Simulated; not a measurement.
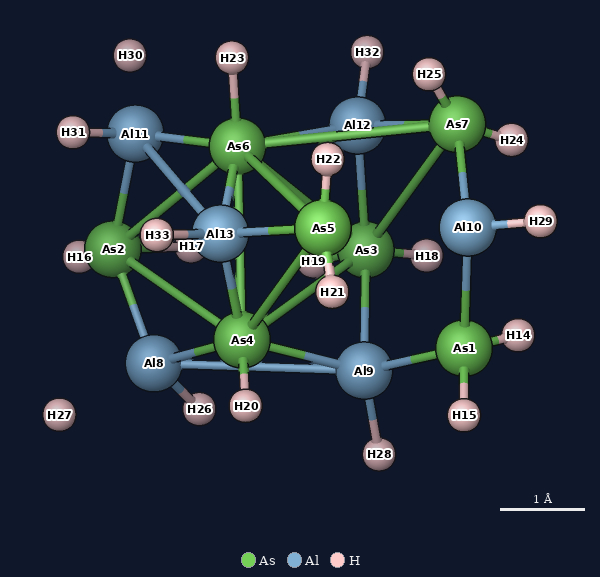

Fig. 1: The input geometry (ball-and-stick view, seen at a tilt; atoms are numbered from 1 in the order of the input). Sticks mark near contacts.

## Single-point calculation, with input and output: Al₆As₇H₂₀ (charge +2)

System: Al₆As₇H₂₀ (Al6As7 zinc blende off sphere), charge +2, multiplicity 2.
Method: UKS BLYP-d3bj/aug-cc-pVDZ.

Some settings of this run were made unusual or wrong on purpose. The geometry was changed on purpose from one at this level: PBE-D4/def2-SVP. Figures and captions count atoms from 1; the log counts them from 0 in places.

## Input
```yaml
crystal:
  periodic: [false, false, false]
  atoms:
    - {symbol: As, position_ang: [0.525186, -2.421271, 0.409163]}
    - {symbol: As, position_ang: [-1.625089, 1.696357, -1.196753]}
    - {symbol: As, position_ang: [0.486266, -0.472894, -1.529685]}
    - {symbol: As, position_ang: [-1.273777, -0.387748, 0.243055]}
    - {symbol: As, position_ang: [0.433755, -0.421441, 2.258833]}
    - {symbol: As, position_ang: [0.359054, 1.277045, 0.295442]}
    - {symbol: As, position_ang: [2.399770, -0.464683, 0.359367]}
    - {symbol: Al, position_ang: [-2.253588, 0.329504, -0.859543]}
    - {symbol: Al, position_ang: [-0.539065, -1.606641, -0.567873]}
    - {symbol: Al, position_ang: [1.632446, -1.579330, 1.478913]}
    - {symbol: Al, position_ang: [-0.415796, 2.381348, -0.483956]}
    - {symbol: Al, position_ang: [1.514923, 0.539975, -0.718651]}
    - {symbol: Al, position_ang: [-0.511585, 0.573659, 1.167443]}
    - {symbol: H, position_ang: [1.075309, -2.716864, -0.098874]}
    - {symbol: H, position_ang: [-0.035004, -3.071882, 1.035917]}
    - {symbol: H, position_ang: [-1.993349, 2.016815, -1.863860]}
    - {symbol: H, position_ang: [-0.979337, 1.185273, -2.297967]}
    - {symbol: H, position_ang: [0.926475, -0.961945, -2.205987]}
    - {symbol: H, position_ang: [-0.077583, -0.017292, -2.252237]}
    - {symbol: H, position_ang: [-1.792511, -1.068312, 0.912958]}
    - {symbol: H, position_ang: [-0.028994, -1.080919, 2.541967]}
    - {symbol: H, position_ang: [1.076573, 0.081777, 2.532261]}
    - {symbol: H, position_ang: [1.093288, 2.005904, 0.810135]}
    - {symbol: H, position_ang: [2.703235, -1.000970, -0.171165]}
    - {symbol: H, position_ang: [2.610052, 0.124394, 0.949335]}
    - {symbol: H, position_ang: [-2.293261, -0.338634, -1.713443]}
    - {symbol: H, position_ang: [-3.471293, 0.635442, -0.218492]}
    - {symbol: H, position_ang: [-1.160342, -2.347053, -1.298879]}
    - {symbol: H, position_ang: [2.308275, -2.204680, 1.800808]}
    - {symbol: H, position_ang: [0.185436, 3.200734, -1.324907]}
    - {symbol: H, position_ang: [-0.906659, 2.841501, 0.229019]}
    - {symbol: H, position_ang: [2.208085, 1.167392, -1.401957]}
    - {symbol: H, position_ang: [-1.028982, 0.992527, 2.091332]}
basis:
  gaussian: {orbitals: aug-cc-pVDZ, fitting: {mean_field: def2-universal-jkfit}}
total_charge: 2
magnetization: {spin_polarized: true, initial_magnetization: 1}
hamiltonian: {xc: {name: BLYP}, dispersion: d3bj}
scf: {omitted_lower_state_checks: [starts]}
output: {forces: true}
```

Run on 2 CPU threads and a GPU, shared host.

Launched with:
```bash
dft run in.yaml --threads 2 --pin off --events-out ev --progress --plain --max-ram 32768MiB --backend cuda --devices 0, --max-vram 18GiB
```

## Log
```
Functional definition: BLYP
  name "BLYP"
  cite "Becke, Phys. Rev. A 38, 3098 (1988) doi:10.1103/PhysRevA.38.3098"
  cite "Lee, Yang & Parr, Phys. Rev. B 37, 785 (1988) doi:10.1103/PhysRevB.37.785"
  parameter beta = 0.0042
  parameter a = 0.04918
  parameter b = 0.132
  parameter c = 0.2533
  parameter d = 0.349
  exchange = b88_x(beta = beta)
  correlation = lyp_c(a = a, b = b, c = c, d = d)
these checks for a lower state are left out or cut short: starts
2990 factors; integrals over basis functions are off by at most 1.9e-1 eV
mean field evaluation 1: about -465416.8110 eV, gradient 1.1e2 eV
mean field evaluation 2: about -464753.4888 eV, gradient 3.6e2 eV
mean field evaluation 4: about -465469.9352 eV, gradient 5.0e1 eV
mean field evaluation 8: about -465485.3206 eV, gradient 4.0e0 eV
mean field evaluation 16: about -465485.4627 eV, gradient 3.7e-2 eV
mean field -465485.48457002 eV, -17106.2760405547 hartree, gradient 5.5e-6 eV, S^2 0.752350; 0 other end points of the search recorded, 0 dependent functions left out
the calculation of the forces begins
reference -465485.48546307 eV, -17106.2760733736 hartree; 164, 163 occupied and 430, 431 virtual orbitals, 2990 factors
Total energy: -465493.82706273 eV, -17106.5826215070 hartree
Atom 0 at     0.525186    -2.421271     0.409163 Å, force   -42.012507    18.895963    46.710692 eV/Å
Atom 1 at    -1.625089     1.696357    -1.196753 Å, force    16.958611    -4.524198    32.576602 eV/Å
Atom 2 at     0.486266    -0.472894    -1.529685 Å, force   -10.888030    -0.628046    21.625990 eV/Å
Atom 3 at    -1.273777    -0.387748     0.243055 Å, force   -15.559113    -9.964831    -0.244460 eV/Å
Atom 4 at     0.433755    -0.421441     2.258833 Å, force    -9.610790    10.363278   -20.539141 eV/Å
Atom 5 at     0.359054     1.277045     0.295442 Å, force    41.258871    12.464438   -10.226568 eV/Å
Atom 6 at     2.399770    -0.464683     0.359367 Å, force   -23.426725     8.700990    10.394230 eV/Å
Atom 7 at    -2.253588     0.329504    -0.859543 Å, force   -36.415381   -16.128581     2.373913 eV/Å
Atom 8 at    -0.539065    -1.606641    -0.567873 Å, force   -11.113334   -14.318066   -20.105182 eV/Å
Atom 9 at     1.632446    -1.579330     1.478913 Å, force    -7.120035     6.371704     9.860949 eV/Å
Atom 10 at    -0.415796     2.381348    -0.483956 Å, force    24.574603    33.248274   -20.736449 eV/Å
Atom 11 at     1.514923     0.539975    -0.718651 Å, force    16.092824    15.853069    -8.397822 eV/Å
Atom 12 at    -0.511585     0.573659     1.167443 Å, force   -24.267654     1.603522    46.691547 eV/Å
Atom 13 at     1.075309    -2.716864    -0.098874 Å, force    61.868657   -35.004079   -57.435146 eV/Å
Atom 14 at    -0.035004    -3.071882     1.035917 Å, force   -13.535486   -16.630544    15.033074 eV/Å
Atom 15 at    -1.993349     2.016815    -1.863860 Å, force   -38.483288    33.953675   -65.750980 eV/Å
Atom 16 at    -0.979337     1.185273    -2.297967 Å, force     2.297144    -1.488846    -3.319391 eV/Å
Atom 17 at     0.926475    -0.961945    -2.205987 Å, force    22.964563   -25.285960   -33.575620 eV/Å
Atom 18 at    -0.077583    -0.017292    -2.252237 Å, force   -17.682088    14.019172   -22.026547 eV/Å
Atom 19 at    -1.792511    -1.068312     0.912958 Å, force   -11.247277   -14.696259    14.706864 eV/Å
Atom 20 at    -0.028994    -1.080919     2.541967 Å, force   -39.186674   -54.532491    25.893700 eV/Å
Atom 21 at     1.076573     0.081777     2.532261 Å, force    50.836176    40.889839    24.267787 eV/Å
Atom 22 at     1.093288     2.005904     0.810135 Å, force    10.568102    10.368627     7.754686 eV/Å
Atom 23 at     2.703235    -1.000970    -0.171165 Å, force    34.716391   -57.031044   -56.510353 eV/Å
Atom 24 at     2.610052     0.124394     0.949335 Å, force    18.957478    47.543808    47.423551 eV/Å
Atom 25 at    -2.293261    -0.338634    -1.713443 Å, force    -1.088429   -12.202945   -16.530783 eV/Å
Atom 26 at    -3.471293     0.635442    -0.218492 Å, force    -3.223214     0.919737     2.047247 eV/Å
Atom 27 at    -1.160342    -2.347053    -1.298879 Å, force    -5.925237    -6.727496    -6.652654 eV/Å
Atom 28 at     2.308275    -2.204680     1.800808 Å, force    22.826634   -20.923138    11.898537 eV/Å
Atom 29 at     0.185436     3.200734    -1.324907 Å, force     3.123378     3.847413    -4.454045 eV/Å
Atom 30 at    -0.906659     2.841501     0.229019 Å, force   -16.598579    15.685855    23.604622 eV/Å
Atom 31 at     2.208085     1.167392    -1.401957 Å, force     8.511267     8.232395    -8.476042 eV/Å
Atom 32 at    -1.028982     0.992527     2.091332 Å, force    -8.170860     7.124767    12.117188 eV/Å
Dipole moment:     0.295826    -0.278020     0.146472 e Å
Checks for a lower state left out: starts
```

## What the run reported

- outcome: converged
- total energy: −465493.8271 eV
- mean-field energy: −465485.4855 eV
- dispersion energy: −8.3416 eV
- ⟨S²⟩: 0.752
- SCF solution under orbital rotations: stable
- largest force (length of the vector): 91.388 eV/Å
- wall time: 13 s (CPU time 16 s)
- peak memory: 1.3 GiB

## What went wrong

The input was spoiled on purpose: squeeze. The program still converged; that alone doesn't make its numbers results for the intended system.

Hardware: one NVIDIA H100 GPU, with 2 threads of AMD EPYC 7R13. The machine and GPU were shared with other jobs. The program was a development build.
